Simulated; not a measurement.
**Where H_i (bond centre, by N) puts its levels in the gap of Al3GaN4 (Pm)**

Aim: at which Fermi levels does H_i (bond centre, by N) in Al3GaN4 (Pm) change its charge? The model is a cell of 96 host atoms with 1 H put in.

Method: place-levels on PBEsol runs: charge-transition levels and formation energies with image-charge correction and potential alignment at the atomic sites.

## (1) The starting structure

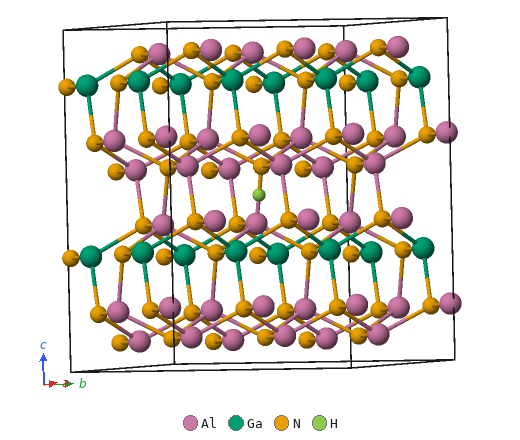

The starting structure, seen slightly off an axis (aluminium pink, gallium teal, nitrogen orange, hydrogen green). Some periodic images of atoms are drawn too.

The cell holds 97 atoms: 36 Al, 12 Ga, 48 N and 1 H. Its edges and angles: a = 10.087 Å, b = 9.390 Å, c = 10.836 Å, α = 90.0°, β = 90.0°, γ = 90.0°. It derives from Al3GaN4 (space group Pm). Nearest the centre at fractional (0.531, 0.500, 0.501): H97 at 0.00 Å, N78 at 0.95 Å, Al66 at 0.95 Å, N23 at 2.37 Å, Al73 at 2.39 Å, Al91 at 2.40 Å, Al75 at 2.40 Å, N85 at 2.41 Å.

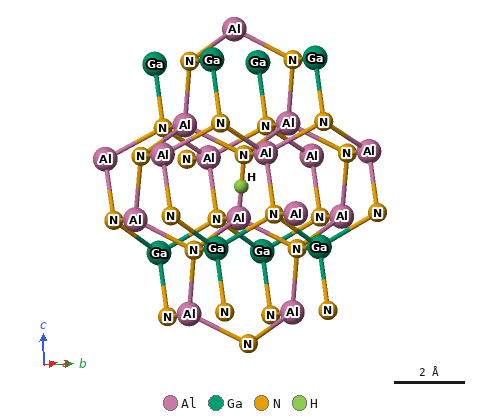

The atoms within 5 Å of the centre.

Screening for the image-charge correction: ε∞ = (4.99, 4.79, 4.80), ε0 = (9.98, 8.63, 8.67), from a response run on this crystal (DFPT, PBEsol) at that run's own cell.

The cell's shortest repeat is 9.4 Å.

## (2) The runs of each charge state

A transition level is the Fermi level at which two charge states cost the same, so each charge needs its own total energy, at its own relaxed structure.

Each atom starts 0.05 Å or so off its site in a random direction: a symmetric start keeps its symmetry, and would miss off-centre moves and Jahn–Teller distortions. Forces are taken at one point at (¼, ¼, ¼). The cell holds 1 electron more than the neutral one, with a uniform background that keeps it neutral on the whole.

The sampling was tested on the host first: at the k-points planned (1x1x1 shifted 0.25 0.25 0.25) its energy lies 0.000 eV an atom from the dense-mesh value, under the bound of 0.02 eV set for this test; that bounds the host's error, not the defect's.

One state's input; the others differ in charge, spin, start and seed, and in occupations where the table says so.

Contents of qm1.relax/input.yaml:

```yaml
crystal:
  lattice:
    - [5.04346018, 0.0, 0.00012639]
    - [0.0, 3.13005226, 0.0]
    - [-0.00322408, 0.0, 5.41800952]
  atoms:
    - { symbol: Al, position: [0.50022857, 0.5, 0.16733093] }
    - { symbol: Al, position: [0.00091951, 0.5, 0.83480524] }
    - { symbol: Al, position: [0.00108727, 0.0, 0.33169215] }
    - { symbol: Ga, position: [0.49941951, 0.0, 0.66620202] }
    - { symbol: "N", position: [0.11117457, 0.0, 0.66632662] }
    - { symbol: "N", position: [0.12245535, 0.5, 0.16715505] }
    - { symbol: "N", position: [0.6251239, 0.5, 0.84019356] }
    - { symbol: "N", position: [0.62319033, 0.0, 0.32629544] }
  supercell: [2, 3, 2]
  defects:
    - { interstitial: { symbol: H, position: [0.530838, 0.5, 0.500535] } }
total_charge: -1
basis:
  ecutwfc: 420
  xc_grid: 2
hamiltonian:
  xc: pbesol
kpoints:
  mp_grid: { grid: [1, 1, 1], shift: [0.25, 0.25, 0.25] }
scf:
  occupations: { method: fixed }
  max_iter: 100
output:
  forces: true
  charged_corrections: { epsilon: [4.99, 4.79, 4.8], static_epsilon: [9.98, 8.63, 8.67] }
relax:
  f_tol: 0.02
  max_steps: 80
  random_displacement: { amplitude: 0.05, seed: 7165 }
checkpoint:
  write: "../qm1.relax.run"
  compress: false
  write_wavefunctions: true
  write_every: 100000
```

Run with:

```sh
$ dft run input.yaml --threads 4 --pin off --max-ram 7536MiB --backend cpu --events-out ev --progress --plain --runs-dir out
```

The relaxed structure is kept and the sampling changed to a 2×2×2 shifted mesh.

The run of this state that the levels use, under PBEsol:

Contents of qm1.point/input.yaml:

```yaml
crystal:
  checkpoint: "../qm1.relax.run"
  host: checkpoint
total_charge: -1
basis:
  ecutwfc: 420
  xc_grid: 2
hamiltonian:
  xc: pbesol
kpoints:
  mp_grid: { grid: [2, 2, 2], shift: [0.5, 0.5, 0.5] }
scf:
  occupations: { method: fermi_dirac, width: 0.01 }
  max_iter: 100
output:
  forces: true
  eigenvalues: true
  charged_corrections:
    epsilon: [4.99, 4.79, 4.8]
    static_epsilon: [9.98, 8.63, 8.67]
    defect_position: [0.530838, 0.5, 0.500535]
  eigenstates: { localisation: true }
  populations: true
  band_densities: [{ bands: [v1, v1] }, { bands: [c1, c1] }]
  write_density: true
  write_potential: true
  volumetric_format: npy
  elf: true
checkpoint:
  read: "../qm1.relax.run"
  write: "../qm1.point.run"
  compress: false
  write_wavefunctions: false
  write_every: 100000
```

Relaxations under PBEsol at one point at (¼, ¼, ¼); times on 4 threads of Arm Neoverse V1, shared host:

| charge | moment (μB) | occupations | outcome | steps | largest displacement against the far atoms (Å) | time |
| --- | --- | --- | --- | --- | --- | --- |
| −1 | 0 | fixed | converged | 25 | 1.82 | 6.8 min |
| 0 | 1 | fixed | converged | 11 | 0.58 | 6.7 min |
| +1 | 0 | fixed | converged | 11 | 1.18 | 3.3 min |

Single points under PBEsol at a 2×2×2 shifted mesh; times on 4 threads of Arm Neoverse V1, shared host:

| charge | moment (μB) | occupations | outcome | time |
| --- | --- | --- | --- | --- |
| −1 | 0 | fermi-dirac | converged | 2.5 min |
| 0 | 1 | fermi-dirac | converged | 6.5 min |
| +1 | 0 | fermi-dirac | converged | 2.5 min |

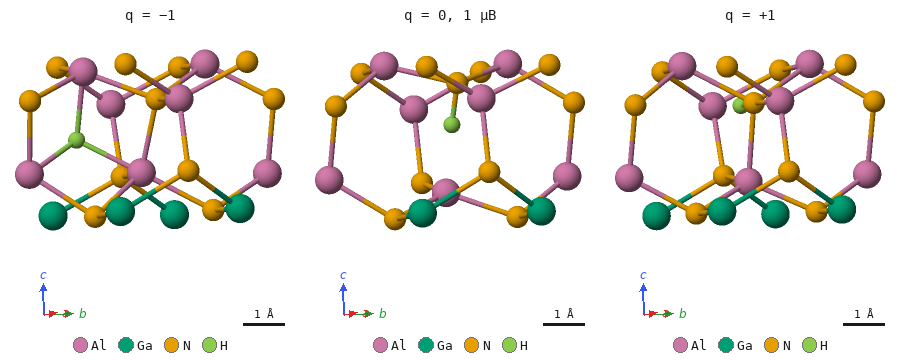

The structures near the centre after relaxation with PBEsol, by charge.

Distances (Å) from H97 to the nearest atoms after relaxation with PBEsol:

| charge | moment (μB) | 1. | 2. | 3. | 4. | 5. | 6. |
| --- | --- | --- | --- | --- | --- | --- | --- |
| −1 | 0 | Al 1.76 | Al 1.78 | Al 1.78 | N 2.24 | N 2.25 | N 2.25 |
| 0 | 1 | N 1.11 | Al 1.77 | Al 2.22 | Al 2.25 | Al 2.31 | N 2.79 |
| +1 | 0 | N 1.05 | Al 1.98 | Al 2.01 | Al 2.03 | Al 2.11 | N 2.20 |

## (3) place-levels, PBEsol

A charged cell interacts with its images and the background, and its potential has another zero than the host's. place-levels removes the first by a point-charge model, screened by the static dielectric constant since the ions have relaxed around the charge, and the second by comparing potentials at atoms far from the defect.

The host is a run of the defect-free crystal in the same cutoffs, grids and k-points, so that basis and sampling errors cancel in part in the differences. Its band edges come from a run of the primitive cell that searches the zone for them. The host is run in a cell of 48 atoms on a matching mesh. Chemical potentials are energies per atom of H (H2 molecule), run with the same functional and cutoff.

Contents of levels.point.yaml:

```yaml
host:
  run: host.point.run
  levels_from: { run: edges.point.run }
states: [qm1.point.run, q0_M1.point.run, qp1.point.run]
geometry_from:
  qm1.point.run: qm1.relax.run
  q0_M1.point.run: q0_M1.relax.run
  qp1.point.run: qp1.relax.run
  host.point.run: host.relax.run
chemical_potentials:
  H:
    energy: -15.609288
    dataset: "<sha256 of the dataset>"
epsilon: [4.99, 4.79, 4.8]
static_epsilon: [9.98, 8.63, 8.67]
vertical:
  - { from: qm1.point.run, to: qm1.point_neutral.run }
  - { from: qp1.point.run, to: qp1.point_neutral.run }
```

Run with:

```sh
$ dft place-levels levels.point.yaml -- --threads 4 --pin off --max-ram 7536MiB
```

Numbers of over 12 decimals in the logs are rounded to 6 here.

The log of the run:

```text
[... repeated set-up lines and file paths are left out, and long positions are rounded to six places ...]
(+1/0) 3.797 eV above the valence edge, in the conduction band; not on the lower envelope
(0/-1) 0.466 eV above the valence edge, 3.010 eV under the conduction edge; not on the lower envelope
(+1/-1) 2.132 eV above the valence edge, 1.345 eV under the conduction edge: charges between them are lowest nowhere
formation energy of charge +1: -0.109 eV with the Fermi level at the valence edge
formation energy of charge 0: +3.688 eV with the Fermi level at the valence edge
formation energy of charge -1: +4.155 eV with the Fermi level at the valence edge
vertical -1 to 0: no energy, since no alignment is typed
  the change from vertical[0].from (qm1.point.run) to vertical[0].to (qm1.point_neutral.run): by its potential at epsilon [4.99, 4.79, 4.8] it stands at 0.467 0.335 0.498, with an rms radius of about 2.5 Å (1.4 1.4 1.5 Å across the planes of the cell's [...]
vertical +1 to 0: no energy, since no alignment is typed
  the change from vertical[1].from (qp1.point.run) to vertical[1].to (qp1.point_neutral.run): by its potential at epsilon [4.99, 4.79, 4.8] it stands at 0.404 0.504 0.601, with an rms radius of about 6.7 Å (4.0 3.5 4.0 Å across the planes of the cell's [...]
  edges by pbesol of host.levels_from (edges.point.run), its mesh sampled to repeats of 27.09 Å (the valence edge +0.128 eV and the conduction edge -0.782 eV from those of the host's own run), gap 3.477 eV; the host is sampled to repeats of 27.56 Å
  the defect's cells are sampled to repeats of 27.56 Å, like sampling
  charge +1: -82111.6604 eV with its correction of +0.238 eV, at epsilon [9.98, 8.63, 8.67], aligned at sites: +0.0134 eV, mean over 56 atomic sites at or beyond 4.70 Å from the defect at [0.5308, 0.5000, 0.5005], with +0.001652 for the charge's moments and [...]
  charge 0: +0.000 eV for its dipole among its images, +0.000 omitted
  charge -1: -82092.0510 eV with its correction of +0.177 eV, at epsilon [9.98, 8.63, 8.67], aligned at sites: +0.0442 eV, mean over 56 atomic sites at or beyond 4.70 Å from the defect at [0.5308, 0.5000, 0.5005], with +0.003532 for the charge's moments and [...]
  of states[2] (qp1.point.run): it parts from the run at its places by a charge that spreads by about 4 Å along one vector (1.7 Å or more is wide), by its potential at epsilon [4.99, 4.79, 4.8], taken for that of held ions (one typed too small widens it), [...]
  of states[1] (q0_M1.point.run): its displacements don't fall off away from the defect: farther atoms stand 0.013 Å off the host's places. [...]
  of states[0] (qm1.point.run): how wide its charge is, is not read beside other atoms or cores, and a band state would take no correction. [...]
  of vertical[1].from (qp1.point.run): it parts from the run at its places by a charge that spreads by about 4 Å along one vector (1.7 Å or more is wide), by its potential at epsilon [4.99, 4.79, 4.8], taken for that of held ions (one typed too small widens [...]
```

It took 0.4 s on 4 threads of Arm Neoverse V1, shared host.

Levels between the charges placed, in eV above the valence top:

|  | gap (eV) | (+1/0) | (0/−1) |
| --- | --- | --- | --- |
| PBEsol | 3.48 | 3.80 | 0.47 |

Corrections by state:

| charge | moment (μB) | image terms and alignment (eV) | band filling (eV) | ε used | over the lowest of its charge, as the program ranks them, band filling apart (eV) |
| --- | --- | --- | --- | --- | --- |
| +1 | 0.0 | 0.238 | - | principal values (8.63, 8.67, 9.98) | 0.000 |
| 0 | 1.0 | 0.000 | - | - | 0.000 |
| −1 | 0.0 | 0.177 | - | principal values (8.63, 8.67, 9.98) | 0.000 |

The charged structures listed were also run neutral, and place-levels reads from each pair, by the potential or the spins, how wide the charge is by which they differ; that can be the carrier of either run.

| charge | rms radius (Å) | spread where it is widest against the cell (Å) | wide from (Å) | reading |
| --- | --- | --- | --- | --- |
| +1 | 6.7 | 4.03 | 1.75 | wide |
| −1 | 2.5 | 1.42 | 1.63 | narrow |

The neutral runs of these pairs need not share the spin of the lowest neutral state, and very wide values only mean spread over the cell.

From the program's caveats on the states, each cut to its opening words:

- charge +1: it parts from the run at its places by a charge that spreads by about 4 Å along one vector (1.7 Å or more is wide), by its potential at epsilon [4.99, 4.79, [...]
- charge 0 (1 μB): its displacements don't fall off away from the defect: farther atoms stand 0.013 Å off the host's places
- charge −1: how wide its charge is, is not read beside other atoms or cores, and a band state would take no correction

Chemical potentials of the elements' reference phases, run alike. Formation energy by charge state (elemental references; gap 3.48 eV):

| charge | at valence top (eV) | at conduction bottom (eV) | correction included (eV) |
| --- | --- | --- | --- |
| +1 | -0.11 | 3.37 | 0.24 |
| 0 | 3.69 | 3.69 | 0.00 |
| −1 | 4.15 | 0.68 | 0.18 |

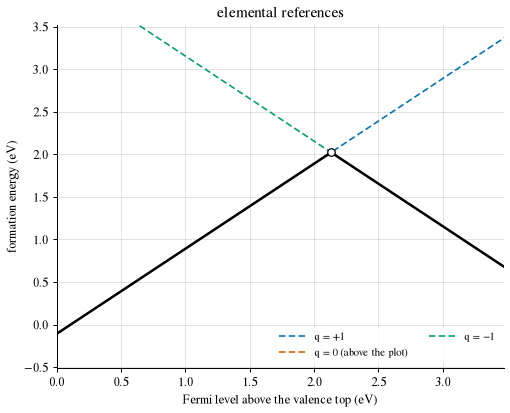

Formation energy against Fermi level; the thick line follows the lowest charge state and circles mark the transition levels.

The charge transition levels (eV, zero at the valence-band top of the host):

|  | conduction bottom | valence top |
| --- | --- | --- |
| H_i (bond centre, by N) | 3.48 | 0.00 |

|  | level | energy (eV) |
| --- | --- | --- |
| H_i (bond centre, by N) | (+1/−1) | 2.13 |

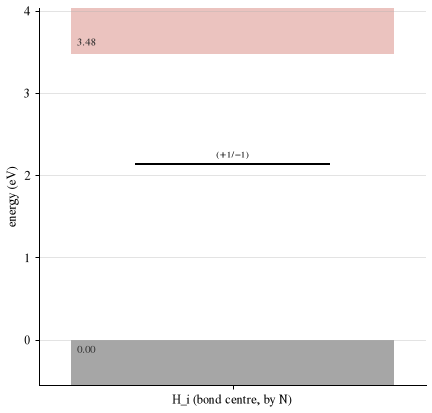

Charge transition levels. Shaded: valence and conduction bands.

## (4) Effect of the sampling

The relaxations' own energies give the levels at their sampling, for comparison.

Contents of levels.relax_mesh.yaml:

```yaml
host:
  run: host.relax.run
  levels_from: { run: edges.relax.run }
states: [qm1.relax.run, q0_M1.relax.run, qp1.relax.run]
chemical_potentials:
  H:
    energy: -15.609288
    dataset: "<sha256 of the dataset>"
```

Run with:

```sh
$ dft place-levels levels.relax_mesh.yaml -- --threads 4 --pin off --max-ram 7536MiB
```

The log of the run:

```text
(+1/0) 3.800 eV above the valence edge, in the conduction band; not on the lower envelope
[...]
formation energy of charge +1: -0.109 eV with the Fermi level at the valence edge
formation energy of charge 0: +3.691 eV with the Fermi level at the valence edge
formation energy of charge -1: +4.149 eV with the Fermi level at the valence edge
  edges by pbesol of host.levels_from (edges.relax.run), its mesh sampled to repeats of 27.09 Å (the valence edge +0.140 eV and the conduction edge -0.782 eV from those of the host's own run), gap 3.477 eV; the host is sampled to repeats of 13.78 Å
[... the lines on each state left out ...]
```

It took 0.15 s on 4 threads.

Levels between neighbouring charges, in eV above the valence top:

|  | gap (eV) | (+1/0) | (0/−1) |
| --- | --- | --- | --- |
| one point at (¼, ¼, ¼) | 3.48 | 3.80 | 0.46 |
| a 2×2×2 shifted mesh | 3.48 | 3.80 | 0.47 |

Going from one point at (¼, ¼, ¼) to a 2×2×2 shifted mesh moves the levels that carry no band-filling term by up to 0.01 eV and formation energies against the elements by up to 0.01 eV.

## (5) Levels against the band edges, r2SCAN

r2SCAN on the same structure is run to see how far the result rests on the functional, though not on the errors that semilocal functionals share; the sampling changes too, to one point at (¼, ¼, ¼), so differences hold both changes.

Contents of qm1.r2scan/input.yaml:

```yaml
crystal:
  checkpoint: "../qm1.relax.run"
  host: checkpoint
total_charge: -1
basis:
  ecutwfc: 500
  xc_grid: 2
hamiltonian:
  xc: r2scan
kpoints:
  mp_grid: { grid: [1, 1, 1], shift: [0.25, 0.25, 0.25] }
scf:
  occupations: { method: fermi_dirac, width: 0.01 }
  max_iter: 100
output:
  forces: true
  eigenvalues: true
  charged_corrections:
    epsilon: [4.99, 4.79, 4.8]
    static_epsilon: [9.98, 8.63, 8.67]
    defect_position: [0.530838, 0.5, 0.500535]
checkpoint:
  write: "../qm1.r2scan.run"
  compress: false
  write_wavefunctions: false
  write_every: 100000
```

Run time: 47 s. Hardware: 4 threads; peak memory 2.7 GiB.

Contents of levels.r2scan.yaml:

```yaml
host:
  run: host.r2scan.run
  levels_from: { run: edges.r2scan.run }
states: [qm1.r2scan.run, q0_M1.r2scan.run, qp1.r2scan.run]
geometry_from:
  qm1.r2scan.run: qm1.relax.run
  q0_M1.r2scan.run: q0_M1.relax.run
  qp1.r2scan.run: qp1.relax.run
  host.r2scan.run: host.relax.run
chemical_potentials:
  H:
    energy: -15.945667
    dataset: "<sha256 of the dataset>"
```

Run with:

```sh
$ dft place-levels levels.r2scan.yaml -- --threads 4 --pin off --max-ram 7536MiB
```

The log of the run:

```text
Error: geometry_from (host.relax.run): name the neutral relaxation on whose last places the host stands, to 0.0002 Å
```

Run time: 0.05 s. Hardware: 4 threads.

The program refused the input before any cycle.

The program's message: “Error: geometry_from (host.relax.run): name the neutral relaxation on whose last places the host stands, to 0.0002 Å”

## (6) A changed set-up

In this try the input is made faulty on purpose, to show what that does.

Another version of the file is tried.

levels.try0.yaml is levels.point.yaml with these lines changed:

```diff
-  run: host.point.run
+  run: qm1.point.run
```

Run with:

```sh
$ dft place-levels levels.try0.yaml -- --threads 4 --pin off --max-ram 7536MiB
```

The log of the run:

```text
Error: geometry_from (host.point.run): no state or end of a change is of that run, nor, for geometry_from, the host
```

Run time: 0.01 s. Hardware: 4 threads of Arm Neoverse V1, shared host.

The change: a defect cell named as host.

The command refused this file.

## (7) Outcome

* gap of the host: 3.48 eV (PBEsol)
* level (plus 1/0): 3.80 eV above the valence top, past the conduction bottom, not a change between lowest states
* level (0/minus 1): 0.47 eV above the valence top, not a change between lowest states
* level (plus 1/minus 1): 2.13 eV above the valence top
* lowest of the charges placed, just above the valence top (0.02 eV): +1
* lowest of the charges placed, just below the conduction bottom (0.02 eV): −1
* lowest formation energy at mid-gap of the charges run, elemental references: 1.63 eV
* standing of these levels: doubtful, see below

What this shows: Of the charges placed (−1, 0 and +1), the lowest changes at 2.13 eV (+1/−1) above the valence top, in a gap of 3.48 eV. A neutral run at a charged structure lies 0.41 eV below the neutral state placed. Unless it holds a band carrier, charge 0 isn't at its lowest here, and with that energy the steps would read (+1/0) 3.39 eV and (0/−1) 0.87 eV, which can change which charges are lowest. (+1/−1) passes over charge 0, which lies 1.67 eV above the two there; a lower structure or spin state of it, if missed, would change that. Charges above +1 and below −1 were not placed, so these runs say nothing of levels that involve them. States placed: +1 at 0 μB; 0 at 1 μB; −1 at 0 μB. Other spin states or structures, where not listed, weren't placed. At charge −1 and +1 the atom put in ends up to 1.8 Å from its starting place, so the name tells the start alone and the levels can join different sites. H is taken at its element; compounds, which aren't counted here, bound the chemical potentials and would shift these formation energies. Going from one point at (¼, ¼, ¼) to a 2×2×2 shifted mesh moves the levels that carry no band-filling term by up to 0.01 eV and formation energies against the elements by up to 0.01 eV. What this leaves open: PBEsol makes the gap too small and tends to spread out bound carriers; where a gas molecule sets a chemical potential or the host's formation energy, its binding is uncorrected.

[Logs are printed without paths, hosts, clocks, repeated set-up lines and the standing remarks that a program may print on its own settings, such as how far it seeks lower states.]

[Hosts, paths, dates, database ids (printed as entryN), source tags and the programs' standing remarks are cut or masked in the printed files.]

[Where a table of states has a column of steps, it counts the stored structures, which are thinned; the runs took as many ionic steps or more.]

[A defect's name tells the site on which it was built; relaxed atoms can leave that site.]

[For some hosts the program warned that the k-mesh of the response run may be too coarse for force constants and the static dielectric constant; such warnings are not shown here.]
